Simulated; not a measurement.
## C2H3N: molecular dynamics

The run: molecular dynamics of C2H3N. Method and program: RKS BLYP/def2-SVP.

The geometry comes from this level: PBE0-D4/def2-TZVP. Figures and captions count atoms from 1; the log counts them from 0 in places.

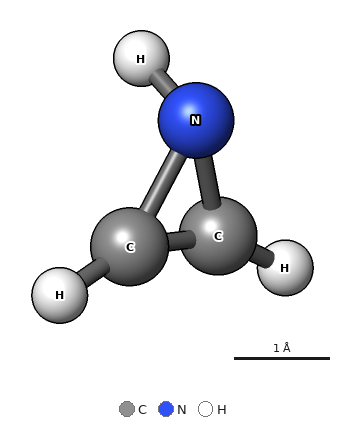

*The input geometry (ball-and-stick view, seen at a tilt).*

Bond lengths as drawn: C–C 1.27 Å, C–H 1.07 Å, C–N 1.50 Å and H–N 1.02 Å.

### The input
```yaml
crystal:
  periodic: [false, false, false]
  atoms:
    - {symbol: C, position_ang: [-0.689366, -0.204526, -0.194074]}
    - {symbol: C, position_ang: [0.546488, -0.211217, -0.483152]}
    - {symbol: N, position_ang: [0.134801, 0.829499, 0.519051]}
    - {symbol: H, position_ang: [-1.726109, -0.463004, -0.301120]}
    - {symbol: H, position_ang: [1.425521, -0.480022, -1.038266]}
    - {symbol: H, position_ang: [0.350665, 0.465271, 1.451261]}
basis:
  gaussian: {orbitals: def2-SVP}
hamiltonian: {xc: {name: BLYP}}
md: {timestep: 1 fs, n_steps: 20, ensemble: nve, temperature: 500, initial_velocities: maxwell_boltzmann, seed: 864}
```

Launch command:
```bash
dft run in.yaml --threads 2 --pin off --events-out ev --progress --plain --max-ram 4352MiB
```

### Output
```
Functional definition: BLYP
  name "BLYP"
  cite "Becke, Phys. Rev. A 38, 3098 (1988) doi:10.1103/PhysRevA.38.3098"
  cite "Lee, Yang & Parr, Phys. Rev. B 37, 785 (1988) doi:10.1103/PhysRevB.37.785"
  parameter beta = 0.0042
  parameter a = 0.04918
  parameter b = 0.132
  parameter c = 0.2533
  parameter d = 0.349
  exchange = b88_x(beta = beta)
  correlation = lyp_c(a = a, b = b, c = c, d = d)
662 factors; their error is unknown
mean field evaluation 1: about -3598.6240 eV, gradient 4.9e1 eV
mean field evaluation 2: about -3589.0502 eV, gradient 8.1e1 eV
mean field evaluation 4: about -3604.7422 eV, gradient 5.0e0 eV
mean field evaluation 8: about -3604.7994 eV, gradient 3.7e-2 eV
mean field evaluation 16: about -3604.7539 eV, gradient 2.4e-5 eV
mean field -3604.75389660 eV, -132.4722623102 hartree, gradient 2.4e-5 eV, S^2 0.000000; 0 other end points of the search recorded, 0 dependent functions left out
the calculation of the forces begins
reference -3604.75412192 eV, -132.4722705906 hartree; 11, 11 occupied and 46, 46 virtual orbitals, 662 factors
md step     0: t =     0.00 fs  T =   500.0 K  F+E_penalty+E_count = -3604.75389660 eV  E_kin = 0.258520 eV  conserved = -3604.49537661 eV  (25 SCF iters)
these checks for a lower state are left out or cut short: starts, cluster_reference, orbital_swaps, neighbouring_geometries, increment
662 factors; their error is unknown
mean field -3604.76505409 eV, -132.4726723402 hartree, gradient 1.2e-5 eV, S^2 0.000000; 0 other end points of the search recorded, 0 dependent functions left out
[... from here on the field's lines of each further geometry are left out, up to the last ...]
md step     1: t =     1.00 fs  T =   522.9 K  F+E_penalty+E_count = -3604.76505409 eV  E_kin = 0.270353 eV  conserved = -3604.49470152 eV  (30 SCF iters)
md step     2: t =     2.00 fs  T =   446.2 K  F+E_penalty+E_count = -3604.72165538 eV  E_kin = 0.230717 eV  conserved = -3604.49093881 eV  (30 SCF iters)
md step     3: t =     3.00 fs  T =   366.1 K  F+E_penalty+E_count = -3604.67762496 eV  E_kin = 0.189263 eV  conserved = -3604.48836149 eV  (31 SCF iters)
md step     4: t =     4.00 fs  T =   357.2 K  F+E_penalty+E_count = -3604.67311252 eV  E_kin = 0.184663 eV  conserved = -3604.48844958 eV  (31 SCF iters)
md step     5: t =     5.00 fs  T =   416.1 K  F+E_penalty+E_count = -3604.70644938 eV  E_kin = 0.215119 eV  conserved = -3604.49133000 eV  (32 SCF iters)
md step     6: t =     6.00 fs  T =   458.7 K  F+E_penalty+E_count = -3604.73266552 eV  E_kin = 0.237175 eV  conserved = -3604.49549089 eV  (31 SCF iters)
md step     7: t =     7.00 fs  T =   382.0 K  F+E_penalty+E_count = -3604.69329085 eV  E_kin = 0.197517 eV  conserved = -3604.49577416 eV  (31 SCF iters)
md step     8: t =     8.00 fs  T =   207.5 K  F+E_penalty+E_count = -3604.59554438 eV  E_kin = 0.107263 eV  conserved = -3604.48828102 eV  (32 SCF iters)
md step     9: t =     9.00 fs  T =   122.2 K  F+E_penalty+E_count = -3604.54830924 eV  E_kin = 0.063178 eV  conserved = -3604.48513090 eV  (31 SCF iters)
md step    10: t =    10.00 fs  T =   195.3 K  F+E_penalty+E_count = -3604.59352183 eV  E_kin = 0.100978 eV  conserved = -3604.49254396 eV  (31 SCF iters)
md step    11: t =    11.00 fs  T =   260.9 K  F+E_penalty+E_count = -3604.63054481 eV  E_kin = 0.134877 eV  conserved = -3604.49566803 eV  (31 SCF iters)
md step    12: t =    12.00 fs  T =   216.4 K  F+E_penalty+E_count = -3604.60428626 eV  E_kin = 0.111864 eV  conserved = -3604.49242194 eV  (32 SCF iters)
md step    13: t =    13.00 fs  T =   128.2 K  F+E_penalty+E_count = -3604.55502342 eV  E_kin = 0.066294 eV  conserved = -3604.48872959 eV  (31 SCF iters)
md step    14: t =    14.00 fs  T =    98.3 K  F+E_penalty+E_count = -3604.53826228 eV  E_kin = 0.050824 eV  conserved = -3604.48743838 eV  (32 SCF iters)
md step    15: t =    15.00 fs  T =   164.7 K  F+E_penalty+E_count = -3604.57436769 eV  E_kin = 0.085152 eV  conserved = -3604.48921535 eV  (32 SCF iters)
md step    16: t =    16.00 fs  T =   274.5 K  F+E_penalty+E_count = -3604.63536033 eV  E_kin = 0.141909 eV  conserved = -3604.49345168 eV  (47 SCF iters)
md step    17: t =    17.00 fs  T =   314.6 K  F+E_penalty+E_count = -3604.65897409 eV  E_kin = 0.162682 eV  conserved = -3604.49629185 eV  (32 SCF iters)
md step    18: t =    18.00 fs  T =   235.3 K  F+E_penalty+E_count = -3604.61307977 eV  E_kin = 0.121671 eV  conserved = -3604.49140837 eV  (32 SCF iters)
md step    19: t =    19.00 fs  T =   175.2 K  F+E_penalty+E_count = -3604.57527851 eV  E_kin = 0.090602 eV  conserved = -3604.48467645 eV  (32 SCF iters)
the calculation of the forces begins
reference -3604.63549169 eV, -132.4679110099 hartree; 11, 11 occupied and 46, 46 virtual orbitals, 662 factors
662 factors; their error is unknown
mean field evaluation 192: about -3604.5977 eV, gradient 5.7e0 eV
mean field -3604.63525953 eV, -132.4679024783 hartree, gradient 1.0e-5 eV, S^2 0.000000; 1 other end points of the search recorded, 0 dependent functions left out
the calculation of the forces begins
reference -3604.63549169 eV, -132.4679110099 hartree; 11, 11 occupied and 46, 46 virtual orbitals, 662 factors
md step    20: t =    20.00 fs  T =   281.0 K  F+E_penalty+E_count = -3604.63525953 eV  E_kin = 0.145271 eV  conserved = -3604.48998809 eV  (48 SCF iters)
```

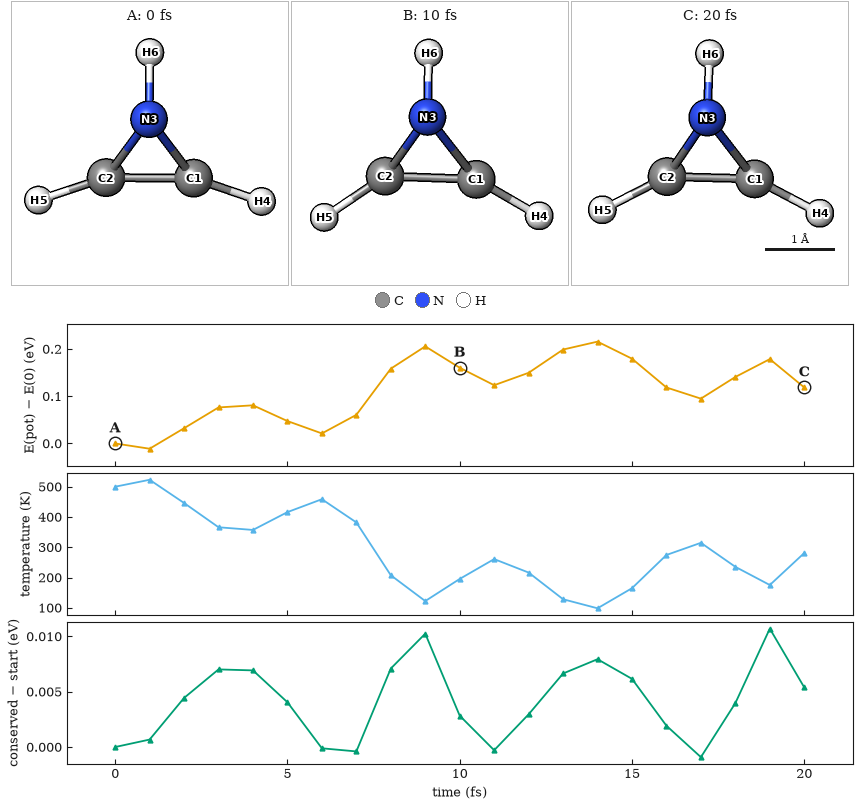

*Frames of the molecular dynamics (ball-and-stick, seen at a tilt) above the curves, on which the letters mark them.*

The trajectory kept here has 21 frames over 20 fs. The temperature starts at 500 K, ranges from 98 to 523 K and averages 213 K over the second half. The potential energy ends 0.119 eV above its first value. The conserved quantity stays within 0.012 eV. After an unweighted best fit of the last frame on the first, the root-mean-square displacement is 0.09 Å.

```
Total energy: -3604.63549169 eV, -132.4679110099 hartree
Atom 0 at    -0.705871    -0.258412    -0.206340 Å, force    -0.976763     0.705580     0.793575 eV/Å
Atom 1 at     0.536993    -0.223779    -0.463628 Å, force     0.975086     0.722299     0.308799 eV/Å
Atom 2 at     0.164701     0.867606     0.534932 Å, force    -0.807216     0.148168    -2.498614 eV/Å
Atom 3 at    -1.740734    -0.366452    -0.478655 Å, force    -0.592601    -0.218362    -0.017165 eV/Å
Atom 4 at     1.340570    -0.349489    -1.151654 Å, force     0.955159    -0.387510    -0.571512 eV/Å
Atom 5 at     0.344565     0.500436     1.435019 Å, force     0.446335    -0.970176     1.984918 eV/Å
Dipole moment:    -0.013655    -0.353610    -0.074673 e Å
```

### Trajectory as extended XYZ (Å, eV, eV/Å), 15 of the 21 frames kept, from step=0 to step=20
```
6
Properties=species:S:1:pos:R:3:forces:R:3 step=0 time_fs=0.0 energy=-3604.75390 temperature=500.0
C    -0.6894   -0.2045   -0.1941   -1.3130  -0.3172   0.1601
C     0.5465   -0.2112   -0.4832    1.2450  -0.3315  -0.4372
N     0.1348    0.8295    0.5191    0.0099   1.3082   0.0164
H    -1.7261   -0.4630   -0.3011   -0.6461  -0.1513  -0.0769
H     1.4255   -0.4800   -1.0383    0.5433  -0.1578  -0.3551
H     0.3507    0.4653    1.4513    0.1609  -0.3504   0.6928
6
Properties=species:S:1:pos:R:3:forces:R:3 step=1 time_fs=1.0 energy=-3604.76505 temperature=522.9
C    -0.6910   -0.2074   -0.1955   -1.5096  -0.3146   0.1792
C     0.5448   -0.2132   -0.4780    1.9385  -0.4213  -0.9237
N     0.1372    0.8351    0.5184    0.2478   0.5719   1.2319
H    -1.7267   -0.4736   -0.3311   -0.5115  -0.0730  -0.0079
H     1.4218   -0.4739   -1.0795   -0.0276   0.0211   0.1027
H     0.3608    0.4501    1.4865   -0.1376   0.2158  -0.5821
6
Properties=species:S:1:pos:R:3:forces:R:3 step=3 time_fs=3.0 energy=-3604.67762 temperature=366.1
C    -0.6980   -0.2140   -0.1981   -1.4751  -0.3304   0.0611
C     0.5464   -0.2182   -0.4701    2.1298  -0.3925  -1.4630
N     0.1427    0.8471    0.5203    0.3735  -0.4611   2.1572
H    -1.7400   -0.4958   -0.3903    0.0786   0.1656   0.1859
H     1.4092   -0.4598   -1.1549   -0.6943   0.2186   0.8075
H     0.3752    0.4297    1.5326   -0.4125   0.7998  -1.7487
6
Properties=species:S:1:pos:R:3:forces:R:3 step=4 time_fs=4.0 energy=-3604.67311 temperature=357.2
C    -0.7033   -0.2177   -0.1992   -1.0275  -0.3043  -0.0315
C     0.5498   -0.2212   -0.4679    1.5030  -0.2649  -1.3610
N     0.1458    0.8528    0.5233    0.2927  -0.7293   1.9694
H    -1.7470   -0.5050   -0.4177    0.3038   0.2652   0.2740
H     1.3939   -0.4500   -1.1824   -0.6561   0.2119   0.8894
H     0.3770    0.4301    1.5323   -0.4158   0.8215  -1.7403
6
Properties=species:S:1:pos:R:3:forces:R:3 step=6 time_fs=6.0 energy=-3604.73267 temperature=458.7
C    -0.7159   -0.2258   -0.2016    0.5568  -0.1246  -0.1153
C     0.5594   -0.2277   -0.4665   -0.6431   0.1477  -0.4385
N     0.1526    0.8626    0.5331   -0.1503  -0.6504   0.2507
H    -1.7514   -0.5154   -0.4641    0.3336   0.3370   0.3454
H     1.3472   -0.4247   -1.2130    0.0487   0.0438   0.4317
H     0.3693    0.4528    1.4853   -0.1458   0.2465  -0.4739
6
Properties=species:S:1:pos:R:3:forces:R:3 step=7 time_fs=7.0 energy=-3604.69329 temperature=382.0
C    -0.7219   -0.2300   -0.2030    1.4312   0.0233  -0.0706
C     0.5640   -0.2309   -0.4665   -1.7579   0.3850   0.2149
N     0.1559    0.8667    0.5386   -0.5276  -0.2552  -1.3579
H    -1.7485   -0.5159   -0.4825    0.1602   0.3101   0.3214
H     1.3224   -0.4110   -1.2206    0.5432  -0.0689   0.0025
H     0.3624    0.4696    1.4509    0.1510  -0.3943   0.8896
6
Properties=species:S:1:pos:R:3:forces:R:3 step=9 time_fs=9.0 energy=-3604.54831 temperature=122.2
C    -0.7297   -0.2383   -0.2058    2.5783   0.3165   0.0973
C     0.5681   -0.2361   -0.4657   -2.8174   0.6902   0.8924
N     0.1611    0.8748    0.5458   -0.9901   0.1509  -3.3596
H    -1.7403   -0.5083   -0.5104   -0.2536   0.2061   0.2280
H     1.2919   -0.3863   -1.2389    0.9769  -0.1705  -0.4075
H     0.3559    0.4858    1.4205    0.5059  -1.1932   2.5494
6
Properties=species:S:1:pos:R:3:forces:R:3 step=10 time_fs=10.0 energy=-3604.59352 temperature=195.3
C    -0.7308   -0.2421   -0.2071    2.6087   0.4031   0.1507
C     0.5669   -0.2379   -0.4642   -2.5060   0.7146   0.6235
N     0.1628    0.8790    0.5461   -0.7771  -0.4408  -2.3547
H    -1.7389   -0.5013   -0.5208   -0.3281   0.1714   0.2106
H     1.2904   -0.3763   -1.2536    0.7254  -0.1401  -0.1365
H     0.3595    0.4775    1.4404    0.2771  -0.7082   1.5063
6
Properties=species:S:1:pos:R:3:forces:R:3 step=11 time_fs=11.0 energy=-3604.63054 temperature=260.9
C    -0.7297   -0.2456   -0.2083    2.2350   0.4450   0.1738
C     0.5637   -0.2392   -0.4623   -1.7829   0.7007   0.0939
N     0.1639    0.8829    0.5447   -0.4635  -1.2157  -0.8485
H    -1.7407   -0.4927   -0.5293   -0.2566   0.1616   0.2343
H     1.2958   -0.3676   -1.2697    0.3033  -0.0959   0.3214
H     0.3659    0.4624    1.4748   -0.0352   0.0044   0.0251
6
Properties=species:S:1:pos:R:3:forces:R:3 step=13 time_fs=13.0 energy=-3604.55502 temperature=128.2
C    -0.7227   -0.2515   -0.2103    0.6726   0.4746   0.2290
C     0.5537   -0.2400   -0.4586    0.0430   0.7003  -0.8791
N     0.1653    0.8878    0.5411   -0.1116  -2.1275   0.9700
H    -1.7498   -0.4707   -0.5389    0.1393   0.1682   0.3470
H     1.3114   -0.3528   -1.2883   -0.3726  -0.0726   1.0303
H     0.3754    0.4377    1.5334   -0.3708   0.8570  -1.6972
6
Properties=species:S:1:pos:R:3:forces:R:3 step=14 time_fs=14.0 energy=-3604.53826 temperature=98.3
C    -0.7180   -0.2539   -0.2110   -0.1979   0.4968   0.3094
C     0.5484   -0.2396   -0.4577    0.8279   0.7244  -1.0813
N     0.1659    0.8882    0.5400   -0.0855  -2.1973   1.1677
H    -1.7534   -0.4573   -0.5390    0.2987   0.1506   0.3814
H     1.3152   -0.3464   -1.2842   -0.4530  -0.1021   1.0831
H     0.3754    0.4362    1.5413   -0.3902   0.9276  -1.8603
6
Properties=species:S:1:pos:R:3:forces:R:3 step=16 time_fs=16.0 energy=-3604.63536 temperature=274.5
C    -0.7097   -0.2574   -0.2116   -1.3642   0.5864   0.5866
C     0.5402   -0.2370   -0.4583    1.5723   0.8008  -0.7386
N     0.1668    0.8845    0.5402   -0.2858  -1.6290   0.2569
H    -1.7516   -0.4266   -0.5283    0.2484   0.0425   0.3185
H     1.3110   -0.3370   -1.2465    0.0101  -0.2213   0.5097
H     0.3646    0.4586    1.5058   -0.1808   0.4207  -0.9331
6
Properties=species:S:1:pos:R:3:forces:R:3 step=17 time_fs=17.0 energy=-3604.65897 temperature=314.6
C    -0.7071   -0.2585   -0.2112   -1.5066   0.6473   0.7406
C     0.5379   -0.2347   -0.4597    1.4421   0.8484  -0.2579
N     0.1670    0.8808    0.5408   -0.5323  -0.9745  -0.9785
H    -1.7467   -0.4104   -0.5182    0.0287  -0.0357   0.2258
H     1.3074   -0.3352   -1.2185    0.4951  -0.3009  -0.0201
H     0.3560    0.4775    1.4713    0.0730  -0.1845   0.2901
6
Properties=species:S:1:pos:R:3:forces:R:3 step=19 time_fs=19.0 energy=-3604.57528 temperature=175.2
C    -0.7053   -0.2590   -0.2087   -1.1725   0.7260   0.8824
C     0.5365   -0.2281   -0.4626    0.9077   0.8509   0.4571
N     0.1661    0.8719    0.5389   -0.9628   0.2575  -3.2307
H    -1.7387   -0.3796   -0.4924   -0.4968  -0.1777   0.0282
H     1.3189   -0.3409   -1.1676    1.1733  -0.4139  -0.7296
H     0.3436    0.5035    1.4249    0.5511  -1.2428   2.5926
6
Properties=species:S:1:pos:R:3:forces:R:3 step=20 time_fs=20.0 energy=-3604.63526 temperature=281.0
C    -0.7059   -0.2584   -0.2063   -0.9768   0.7056   0.7936
C     0.5370   -0.2238   -0.4636    0.9751   0.7223   0.3088
N     0.1647    0.8676    0.5349   -0.8072   0.1482  -2.4986
H    -1.7407   -0.3665   -0.4787   -0.5926  -0.2184  -0.0172
H     1.3406   -0.3495   -1.1517    0.9552  -0.3875  -0.5715
H     0.3446    0.5004    1.4350    0.4463  -0.9702   1.9849
```

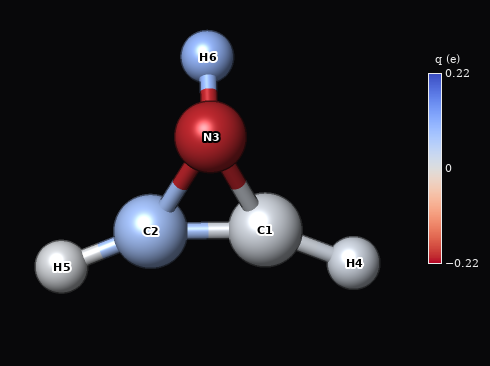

*Mulliken charges, as the colour of each atom (ball-and-stick view, seen at a tilt; atoms are numbered from 1 in the order of the input).*

By element: C +0.01 to +0.08, N −0.21 and H +0.01 to +0.10 e.

### Results in brief

| quantity | value |
| --- | --- |
| outcome | finished |
| mean temperature over the second half | 213 K |
| trajectory | 20 steps, 20 fs |
| ensemble | nve |
| temperature in the input | 500 K |
| time step | 1 fs |
| potential energy (last step) | −3604.6355 eV |
| SCF solution under orbital rotations (last step) | stable |
| largest force (length of the vector) (last step) | 2.630 eV/Å |
| dipole moment (last step) | 1.74 D |
| hardware | 2 threads of Arm Neoverse V2, 23 GiB of memory available, shared host |
| wall time | 10 s (CPU time 18 s) |
| peak memory | 0.09 GiB |

### Remarks

So short a trajectory is not equilibrated.
